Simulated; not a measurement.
Elastic-constant calculation of Al2Au (part 1 of 2)

- system: Al2Au (Fm-3m, 3 atoms in the cell)
- method: DFT, LDA, plane waves, PAW, no spin polarisation

The structure derives from an entry of the Crystallography Open Database.

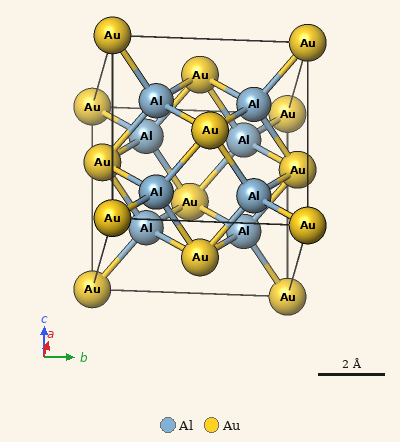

Fig. 1: The input geometry (ball-and-stick view of the cell 4 times as large as that of the calculation, set on its symmetry axes, seen at an oblique angle). Near neighbours in the crystal (not all of them lie inside the picture): Al has 4 Au at 2.58 Å; Au has 8 Al at 2.58 Å.

### The input
```yaml
crystal:
  lattice:
    - [0.0, 2.97734906065, 2.97734906065]
    - [2.97734906065, 0.0, 2.97734906065]
    - [2.97734906065, 2.97734906065, 0.0]
  atoms:
    - { symbol: Al, position: [0.25, 0.25, 0.25] }
    - { symbol: Al, position: [0.75, 0.75, 0.75] }
    - { symbol: Au, position: [0.0, 0.0, 0.0] }
  symmetry: { detect: false }
kpoints:
  mp_grid: { grid: [8, 8, 8] }
scf:
  occupations: { method: fermi_dirac, width: 0.05 }
  algorithm: density_mixing
hamiltonian:
  xc: lda
  pseudopotentials: { kind: paw }
elastic:
  mode: clamped_ion
  stencil: two_point
  amplitude: 0.005
```

Launch command:
```bash
dft run input.yaml --threads 2 --pin off --max-ram 5120MiB --backend cpu --events-out ev --progress --plain --runs-dir out
```

### Output
```
Engine: dft, x86_64-unknown-linux-gnu
Pseudopotentials: kind: paw
Pseudopotential: Al, paw, valence charge 3, recommended cutoff 420 eV (normal), Al.paw
Pseudopotential: Au, paw, valence charge 19, recommended cutoff 420 eV (normal), Au.paw
Functional definition: SPW92
  exchange = slater_x
  correlation = pw_c
Crystal: 3 atoms, lattice volume = 52.786 Å³
Basis set: ecut = 420 eV, 1037 PW (Γ)
Bands: 17, of which v1, the nominal top of the filled ones, is band 13 counted from 1 (12 counted from 0)
Symmetry: 1 space group operations
k-points: 260 of 512 (time reversal used)
Non-local potential: Al, projectors of the file, l = 0: 2, l = 1: 2, l = 2: 1
Non-local potential: Au, projectors of the file, l = 0: 3, l = 1: 2, l = 2: 2, l = 3: 1
PAW form: soft (Blöchl's): semilocal exchange-correlation on the pseudo side does not see the compensation charge
PAW frozen core: Al, regenerated for the run's functional, and the local potential with it (the file was generated under x = pbe(κ = 0.804, μ = 0.2195149727645171), c = pbe(β = 0.06672455060314922))
PAW frozen core: Au, regenerated for the run's functional, and the local potential with it (the file was generated under x = pbe(κ = 0.804, μ = 0.2195149727645171), c = pbe(β = 0.06672455060314922))
PAW one-centre angular grid: Al, 110 points (default); XC on 64 Gauss nodes
PAW one-centre angular grid: Au, 590 points (default); XC on 64 Gauss nodes
Initial density: superposition of atomic densities (neutral atoms: chi_scale 0, normalization atom), corrected by the library's trained network
Initial wavefunctions: pseudopotential atomic-orbital guess
Functional: x = slater, c = lda
SCF iter   1: F=—  HF=-13892.219087 eV  |F-HF|=—  |Δ(HF+E_count)|=         —  Δρ=4.31e-3  dr2=5.53e-3  ethr=1.77e-3  ⟨swp⟩=5.7  Hψ=23128  notcnv=0
preconditioner: auto → Kerker (q_TF=auto, 2.409 Å⁻¹)  [metal: Δε(μ)=0.025 eV  Ē_g=9.606 eV  σ=0.050 eV  W_gap=0.12  n_scr=14 (ndim 8)  ℏωp=21.1 eV  f_vac=0.005  D(μ)=1.10/eV (n_scr^D=8)]
SCF iter   2: F=—  HF=-13892.219002 eV  |F-HF|=—  |Δ(HF+E_count)|=   8.53e-5  Δρ=2.51e-3  dr2=2.01e-3  ethr=2.21e-5  ⟨swp⟩=1.8  Hψ=7427  notcnv=0
SCF iter   3: F=—  HF=-13892.218888 eV  |F-HF|=—  |Δ(HF+E_count)|=   1.14e-4  Δρ=6.37e-4  dr2=2.10e-4  ethr=8.05e-6  ⟨swp⟩=1.0  Hψ=4404  notcnv=0
SCF iter   4: F=—  HF=-13892.218842 eV  |F-HF|=—  |Δ(HF+E_count)|=   4.56e-5  Δρ=1.85e-4  dr2=7.10e-6  ethr=8.41e-7  ⟨swp⟩=2.5  Hψ=7792  notcnv=0
SCF iter   5: F=—  HF=-13892.218838 eV  |F-HF|=—  |Δ(HF+E_count)|=   3.84e-6  Δρ=2.19e-5  dr2=3.97e-7  ethr=2.84e-8  ⟨swp⟩=2.2  Hψ=7563  notcnv=0
SCF iter   6: F=—  HF=-13892.218839 eV  |F-HF|=—  |Δ(HF+E_count)|=   9.13e-7  Δρ=7.15e-6  dr2=5.80e-8  ethr=1.59e-9  ⟨swp⟩=2.1  Hψ=6532  notcnv=0
SCF iter   7: F=—  HF=-13892.218839 eV  |F-HF|=—  |Δ(HF+E_count)|=  8.53e-10  Δρ=2.08e-6  dr2=3.27e-9  ethr=2.32e-10  ⟨swp⟩=2.5  Hψ=6309  notcnv=0
SCF iter   8: F=—  HF=-13892.218839 eV  |F-HF|=—  |Δ(HF+E_count)|=  7.95e-10  Δρ=3.29e-7  dr2=6.02e-11  ethr=1.31e-11  ⟨swp⟩=2.4  Hψ=6494  notcnv=0
SCF iter   9: F=—  HF=-13892.218839 eV  |F-HF|=—  |Δ(HF+E_count)|=  1.82e-12  Δρ=3.69e-8  dr2=4.13e-13  ethr=2.41e-13 (applied; sched 1.00e-12)  ⟨swp⟩=2.7  Hψ=7544  notcnv=0  defer=3
SCF iter  10: F=-13892.218839 eV  HF=-13892.218839 eV  |F-HF|=3.64e-12  |Δ(HF+E_count)|=  5.46e-12  Δρ=5.80e-9  dr2=9.95e-15  ethr=1.00e-12  ⟨swp⟩=4.4  Hψ=14555  notcnv=0
SCF 1 converged in 10 iterations: F = -13892.218839 eV  dr2 = 9.95e-15
  greatest PAW one-centre occupation: 1.003 electrons in one spin orbital (limit 2), on the Au atom at site 2 (counted from 0), in its partial waves of l = 0
Crystal: 3 atoms, lattice volume = 52.522 Å³
Basis set: ecut = 420 eV, 973 PW (Γ)
Initial density: handed on by an earlier stage of this run
Initial wavefunctions: those handed on with the density
iter 1 solved again at ethr=1.67e-6 eV; its pass at ethr=3.10e-3 eV (dr2=4.18e-4 eV) is discarded
SCF iter   1: F=—  HF=-13892.218448 eV  |F-HF|=—  |Δ(HF+E_count)|=         —  Δρ=7.62e-4  dr2=4.27e-4  ethr=1.67e-6  ⟨swp⟩=2.0  Hψ=25779  notcnv=0  defer=15
preconditioner: auto → Kerker (q_TF=auto, 2.411 Å⁻¹)  [metal: Δε(μ)=0.022 eV  Ē_g=9.626 eV  σ=0.050 eV  W_gap=0.11  n_scr=14 (ndim 8)  ℏωp=21.1 eV  f_vac=0.001  D(μ)=1.02/eV (n_scr^D=8)]
SCF iter   2: F=—  HF=-13892.218341 eV  |F-HF|=—  |Δ(HF+E_count)|=   1.07e-4  Δρ=3.32e-4  dr2=5.20e-5  ethr=1.67e-6  ⟨swp⟩=2.5  Hψ=6195  notcnv=0  defer=15
SCF iter   3: F=—  HF=-13892.218323 eV  |F-HF|=—  |Δ(HF+E_count)|=   1.75e-5  Δρ=1.22e-4  dr2=6.78e-6  ethr=2.08e-7  ⟨swp⟩=2.1  Hψ=7120  notcnv=0  defer=15
SCF iter   4: F=—  HF=-13892.218325 eV  |F-HF|=—  |Δ(HF+E_count)|=   2.08e-6  Δρ=1.91e-5  dr2=2.35e-7  ethr=2.71e-8  ⟨swp⟩=2.7  Hψ=7470  notcnv=0  defer=15
SCF iter   5: F=—  HF=-13892.218321 eV  |F-HF|=—  |Δ(HF+E_count)|=   3.79e-6  Δρ=5.96e-6  dr2=2.42e-8  ethr=9.42e-10  ⟨swp⟩=2.3  Hψ=6449  notcnv=0  defer=15
SCF iter   6: F=—  HF=-13892.218321 eV  |F-HF|=—  |Δ(HF+E_count)|=   2.90e-9  Δρ=1.51e-6  dr2=2.21e-9  ethr=9.69e-11  ⟨swp⟩=2.6  Hψ=7666  notcnv=0  defer=15
SCF iter   7: F=—  HF=-13892.218321 eV  |F-HF|=—  |Δ(HF+E_count)|=  3.44e-10  Δρ=3.33e-7  dr2=9.19e-11  ethr=8.83e-12  ⟨swp⟩=2.3  Hψ=6599  notcnv=0  defer=15
SCF iter   8: F=—  HF=-13892.218321 eV  |F-HF|=—  |Δ(HF+E_count)|=  2.00e-11  Δρ=6.10e-8  dr2=2.35e-12  ethr=3.67e-13 (applied; sched 1.00e-12)  ⟨swp⟩=2.5  Hψ=6974  notcnv=0  defer=16
SCF iter   9: F=-13892.218321 eV  HF=-13892.218321 eV  |F-HF|=0.00e0  |Δ(HF+E_count)|=  1.82e-12  Δρ=9.92e-9  dr2=6.14e-14  ethr=1.00e-12  ⟨swp⟩=3.2  Hψ=17810  notcnv=0
SCF 2 converged in 9 iterations: F = -13892.218321 eV  dr2 = 6.14e-14
Crystal: 3 atoms, lattice volume = 53.050 Å³
Basis set: ecut = 420 eV, 1039 PW (Γ)
iter 1 solved again at ethr=3.30e-9 eV; its pass at ethr=3.10e-3 eV (dr2=8.26e-7 eV) is discarded
SCF iter   1: F=—  HF=-13892.218153 eV  |F-HF|=—  |Δ(HF+E_count)|=         —  Δρ=2.52e-4  dr2=8.23e-7  ethr=3.30e-9  ⟨swp⟩=2.2  Hψ=24511  notcnv=0  defer=13
preconditioner: auto → Kerker (q_TF=auto, 2.407 Å⁻¹)  [metal: Δε(μ)=0.013 eV  Ē_g=9.563 eV  σ=0.050 eV  W_gap=0.06  n_scr=14 (ndim 8)  ℏωp=21.0 eV  f_vac=0.001  D(μ)=1.09/eV (n_scr^D=8)]
SCF iter   2: F=—  HF=-13892.218171 eV  |F-HF|=—  |Δ(HF+E_count)|=   1.83e-5  Δρ=1.28e-4  dr2=2.31e-7  ethr=3.29e-9  ⟨swp⟩=1.0  Hψ=4404  notcnv=0  defer=13
SCF iter   3: F=—  HF=-13892.218177 eV  |F-HF|=—  |Δ(HF+E_count)|=   6.30e-6  Δρ=2.34e-6  dr2=3.45e-9  ethr=9.25e-10  ⟨swp⟩=1.0  Hψ=4404  notcnv=0  defer=13
SCF iter   4: F=—  HF=-13892.218177 eV  |F-HF|=—  |Δ(HF+E_count)|=  7.82e-10  Δρ=1.13e-6  dr2=6.86e-10  ethr=1.38e-11  ⟨swp⟩=2.7  Hψ=7598  notcnv=0  defer=13
SCF iter   5: F=—  HF=-13892.218177 eV  |F-HF|=—  |Δ(HF+E_count)|=  6.73e-11  Δρ=1.10e-7  dr2=6.72e-12  ethr=2.75e-12  ⟨swp⟩=2.1  Hψ=6508  notcnv=0  defer=13
SCF iter   6: F=—  HF=-13892.218177 eV  |F-HF|=—  |Δ(HF+E_count)|=  7.28e-12  Δρ=4.11e-8  dr2=1.05e-12  ethr=2.69e-14 (applied; sched 1.00e-12)  ⟨swp⟩=2.1  Hψ=6518  notcnv=0  defer=16
SCF iter   7: F=-13892.218177 eV  HF=-13892.218177 eV  |F-HF|=3.64e-12  |Δ(HF+E_count)|=  9.09e-12  Δρ=6.23e-9  dr2=3.27e-14  ethr=1.00e-12  ⟨swp⟩=3.1  Hψ=15360  notcnv=0
SCF 3 converged in 7 iterations: F = -13892.218177 eV  dr2 = 3.27e-14
iter 1 solved again at ethr=1.67e-6 eV; its pass at ethr=3.10e-3 eV (dr2=4.18e-4 eV) is discarded
SCF iter   1: F=—  HF=-13892.218445 eV  |F-HF|=—  |Δ(HF+E_count)|=         —  Δρ=7.62e-4  dr2=4.27e-4  ethr=1.67e-6  ⟨swp⟩=2.0  Hψ=25781  notcnv=0  defer=15
SCF iter   2: F=—  HF=-13892.218340 eV  |F-HF|=—  |Δ(HF+E_count)|=   1.05e-4  Δρ=3.32e-4  dr2=5.20e-5  ethr=1.67e-6  ⟨swp⟩=2.5  Hψ=6188  notcnv=0  defer=15
SCF iter   3: F=—  HF=-13892.218323 eV  |F-HF|=—  |Δ(HF+E_count)|=   1.70e-5  Δρ=1.22e-4  dr2=6.78e-6  ethr=2.08e-7  ⟨swp⟩=2.1  Hψ=7126  notcnv=0  defer=15
SCF iter   4: F=—  HF=-13892.218322 eV  |F-HF|=—  |Δ(HF+E_count)|=   5.78e-7  Δρ=1.91e-5  dr2=2.36e-7  ethr=2.71e-8  ⟨swp⟩=2.6  Hψ=7453  notcnv=0  defer=15
SCF iter   5: F=—  HF=-13892.218321 eV  |F-HF|=—  |Δ(HF+E_count)|=   9.32e-7  Δρ=5.96e-6  dr2=2.42e-8  ethr=9.42e-10  ⟨swp⟩=2.3  Hψ=6446  notcnv=0  defer=15
SCF iter   6: F=—  HF=-13892.218321 eV  |F-HF|=—  |Δ(HF+E_count)|=   2.89e-9  Δρ=1.51e-6  dr2=2.19e-9  ethr=9.67e-11  ⟨swp⟩=2.6  Hψ=7634  notcnv=0  defer=15
SCF iter   7: F=—  HF=-13892.218321 eV  |F-HF|=—  |Δ(HF+E_count)|=  3.44e-10  Δρ=3.36e-7  dr2=9.37e-11  ethr=8.77e-12  ⟨swp⟩=2.3  Hψ=6620  notcnv=0  defer=15
SCF iter   8: F=—  HF=-13892.218321 eV  |F-HF|=—  |Δ(HF+E_count)|=  1.64e-11  Δρ=6.11e-8  dr2=2.36e-12  ethr=3.75e-13 (applied; sched 1.00e-12)  ⟨swp⟩=2.5  Hψ=6971  notcnv=0  defer=16
SCF iter   9: F=-13892.218321 eV  HF=-13892.218321 eV  |F-HF|=3.64e-12  |Δ(HF+E_count)|=  9.09e-12  Δρ=9.94e-9  dr2=6.16e-14  ethr=1.00e-12  ⟨swp⟩=3.3  Hψ=17780  notcnv=0
SCF 4 converged in 9 iterations: F = -13892.218321 eV  dr2 = 6.16e-14
iter 1 solved again at ethr=3.30e-9 eV; its pass at ethr=3.10e-3 eV (dr2=8.26e-7 eV) is discarded
SCF iter   1: F=—  HF=-13892.218153 eV  |F-HF|=—  |Δ(HF+E_count)|=         —  Δρ=2.52e-4  dr2=8.23e-7  ethr=3.30e-9  ⟨swp⟩=2.2  Hψ=24534  notcnv=0  defer=13
SCF iter   2: F=—  HF=-13892.218171 eV  |F-HF|=—  |Δ(HF+E_count)|=   1.83e-5  Δρ=1.28e-4  dr2=2.31e-7  ethr=3.29e-9  ⟨swp⟩=1.0  Hψ=4404  notcnv=0  defer=13
SCF iter   3: F=—  HF=-13892.218177 eV  |F-HF|=—  |Δ(HF+E_count)|=   6.30e-6  Δρ=2.34e-6  dr2=3.45e-9  ethr=9.25e-10  ⟨swp⟩=1.0  Hψ=4404  notcnv=0  defer=13
SCF iter   4: F=—  HF=-13892.218177 eV  |F-HF|=—  |Δ(HF+E_count)|=  7.73e-10  Δρ=1.13e-6  dr2=6.87e-10  ethr=1.38e-11  ⟨swp⟩=2.7  Hψ=7548  notcnv=0  defer=13
SCF iter   5: F=—  HF=-13892.218177 eV  |F-HF|=—  |Δ(HF+E_count)|=  6.55e-11  Δρ=1.10e-7  dr2=6.73e-12  ethr=2.75e-12  ⟨swp⟩=2.1  Hψ=6508  notcnv=0  defer=13
SCF iter   6: F=—  HF=-13892.218177 eV  |F-HF|=—  |Δ(HF+E_count)|=  5.46e-12  Δρ=4.11e-8  dr2=1.05e-12  ethr=2.69e-14 (applied; sched 1.00e-12)  ⟨swp⟩=2.1  Hψ=6558  notcnv=0  defer=16
SCF iter   7: F=-13892.218177 eV  HF=-13892.218177 eV  |F-HF|=1.09e-11  |Δ(HF+E_count)|=  1.27e-11  Δρ=6.24e-9  dr2=3.29e-14  ethr=1.00e-12  ⟨swp⟩=3.1  Hψ=15356  notcnv=0
SCF 5 converged in 7 iterations: F = -13892.218177 eV  dr2 = 3.29e-14
iter 1 solved again at ethr=1.67e-6 eV; its pass at ethr=3.10e-3 eV (dr2=4.18e-4 eV) is discarded
SCF iter   1: F=—  HF=-13892.218448 eV  |F-HF|=—  |Δ(HF+E_count)|=         —  Δρ=7.62e-4  dr2=4.27e-4  ethr=1.67e-6  ⟨swp⟩=2.0  Hψ=25773  notcnv=0  defer=15
SCF iter   2: F=—  HF=-13892.218342 eV  |F-HF|=—  |Δ(HF+E_count)|=   1.06e-4  Δρ=3.32e-4  dr2=5.20e-5  ethr=1.67e-6  ⟨swp⟩=2.5  Hψ=6188  notcnv=0  defer=15
SCF iter   3: F=—  HF=-13892.218325 eV  |F-HF|=—  |Δ(HF+E_count)|=   1.70e-5  Δρ=1.22e-4  dr2=6.78e-6  ethr=2.08e-7  ⟨swp⟩=2.1  Hψ=7126  notcnv=0  defer=15
SCF iter   4: F=—  HF=-13892.218323 eV  |F-HF|=—  |Δ(HF+E_count)|=   2.08e-6  Δρ=1.91e-5  dr2=2.36e-7  ethr=2.71e-8  ⟨swp⟩=2.6  Hψ=7451  notcnv=0  defer=15
SCF iter   5: F=—  HF=-13892.218321 eV  |F-HF|=—  |Δ(HF+E_count)|=   1.47e-6  Δρ=5.96e-6  dr2=2.42e-8  ethr=9.42e-10  ⟨swp⟩=2.3  Hψ=6448  notcnv=0  defer=15
SCF iter   6: F=—  HF=-13892.218321 eV  |F-HF|=—  |Δ(HF+E_count)|=   2.89e-9  Δρ=1.51e-6  dr2=2.20e-9  ethr=9.69e-11  ⟨swp⟩=2.6  Hψ=7642  notcnv=0  defer=15
SCF iter   7: F=—  HF=-13892.218321 eV  |F-HF|=—  |Δ(HF+E_count)|=  3.42e-10  Δρ=3.36e-7  dr2=9.38e-11  ethr=8.80e-12  ⟨swp⟩=2.3  Hψ=6621  notcnv=0  defer=15
SCF iter   8: F=—  HF=-13892.218321 eV  |F-HF|=—  |Δ(HF+E_count)|=  1.82e-11  Δρ=6.11e-8  dr2=2.36e-12  ethr=3.75e-13 (applied; sched 1.00e-12)  ⟨swp⟩=2.5  Hψ=6965  notcnv=0  defer=16
SCF iter   9: F=-13892.218321 eV  HF=-13892.218321 eV  |F-HF|=3.64e-12  |Δ(HF+E_count)|=  5.46e-12  Δρ=9.95e-9  dr2=6.18e-14  ethr=1.00e-12  ⟨swp⟩=3.3  Hψ=17780  notcnv=0
SCF 6 converged in 9 iterations: F = -13892.218321 eV  dr2 = 6.18e-14
iter 1 solved again at ethr=3.30e-9 eV; its pass at ethr=3.10e-3 eV (dr2=8.26e-7 eV) is discarded
SCF iter   1: F=—  HF=-13892.218153 eV  |F-HF|=—  |Δ(HF+E_count)|=         —  Δρ=2.52e-4  dr2=8.23e-7  ethr=3.30e-9  ⟨swp⟩=2.2  Hψ=24520  notcnv=0  defer=13
SCF iter   2: F=—  HF=-13892.218171 eV  |F-HF|=—  |Δ(HF+E_count)|=   1.83e-5  Δρ=1.28e-4  dr2=2.31e-7  ethr=3.29e-9  ⟨swp⟩=1.0  Hψ=4404  notcnv=0  defer=13
SCF iter   3: F=—  HF=-13892.218177 eV  |F-HF|=—  |Δ(HF+E_count)|=   6.30e-6  Δρ=2.33e-6  dr2=3.44e-9  ethr=9.25e-10  ⟨swp⟩=1.0  Hψ=4404  notcnv=0  defer=13
SCF iter   4: F=—  HF=-13892.218177 eV  |F-HF|=—  |Δ(HF+E_count)|=  7.71e-10  Δρ=1.13e-6  dr2=6.84e-10  ethr=1.38e-11  ⟨swp⟩=2.7  Hψ=7537  notcnv=0  defer=13
SCF iter   5: F=—  HF=-13892.218177 eV  |F-HF|=—  |Δ(HF+E_count)|=  6.91e-11  Δρ=1.10e-7  dr2=6.77e-12  ethr=2.74e-12  ⟨swp⟩=2.1  Hψ=6513  notcnv=0  defer=13
SCF iter   6: F=—  HF=-13892.218177 eV  |F-HF|=—  |Δ(HF+E_count)|=  7.28e-12  Δρ=4.11e-8  dr2=1.05e-12  ethr=2.71e-14 (applied; sched 1.00e-12)  ⟨swp⟩=2.1  Hψ=6582  notcnv=0  defer=16
SCF iter   7: F=-13892.218177 eV  HF=-13892.218177 eV  |F-HF|=7.28e-12  |Δ(HF+E_count)|=  1.82e-12  Δρ=6.23e-9  dr2=3.28e-14  ethr=1.00e-12  ⟨swp⟩=3.1  Hψ=15357  notcnv=0
SCF 7 converged in 7 iterations: F = -13892.218177 eV  dr2 = 3.28e-14
Basis set: ecut = 420 eV, 1001 PW (Γ)
iter 1 solved again at ethr=2.21e-7 eV; its pass at ethr=3.10e-3 eV (dr2=5.51e-5 eV) is discarded
```

The run behind this (3 atoms in its input) took 36 s (wall time) on 2 threads of AMD EPYC 9R45 (Zen 5), with a peak memory of 0.65 GiB. The host was shared, so the time is rough. The program was a development build.
